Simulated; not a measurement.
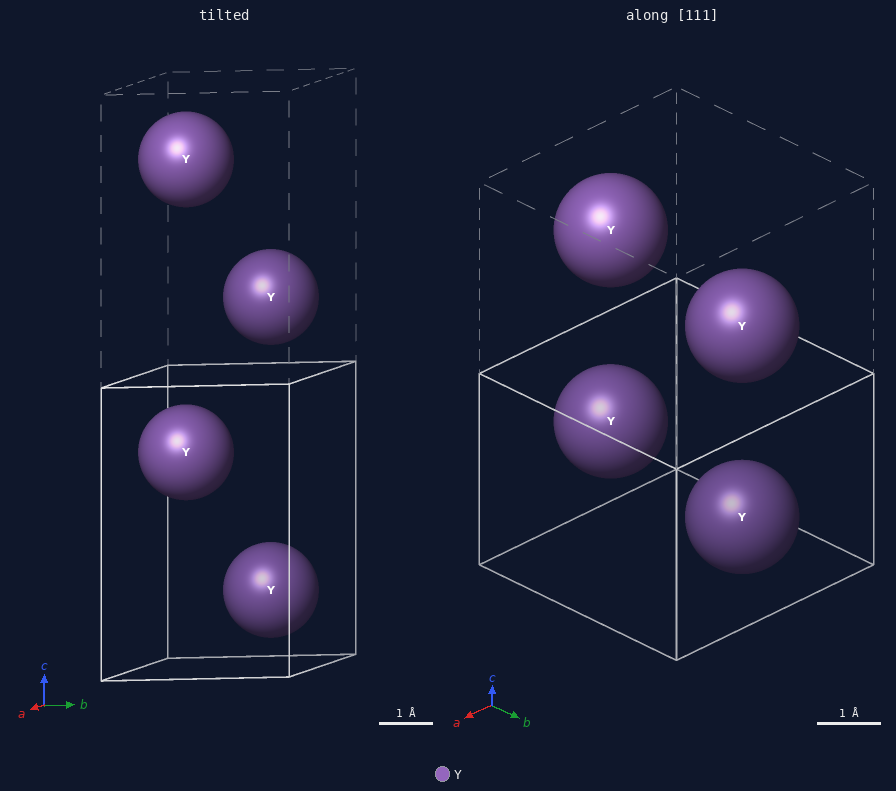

An orthographic spheres-only view of the structure, slightly off an axis and along [111]. Shown are 1×1×2 repeats of the conventional unit cell, one of them outlined in solid lines. Cell: a = 3.659 Å, b = 3.659 Å, c = 5.667 Å, α = 90.00°, β = 90.00°, γ = 120.00°.

- The element is yttrium.
- The structure has P6_3/mmc (No. 194) symmetry and a primitive hexagonal lattice.
- The structure is of the kind named hexagonal close-packed (Mg type).
- The cell holds two atoms.
- Y is coordinated by twelve Y in an anticuboctahedral arrangement at about 3.5 to 3.7 Å.

The initial geometry was a structure as deposited in the Crystallography Open Database. Earlier steps of the study may have refined or changed the cell and positions. A calculation with the program used it as input.

Timing: the run behind this (2 atoms in its input) took 14 s of wall time on 4 threads (processor not recorded). The program was a development build.
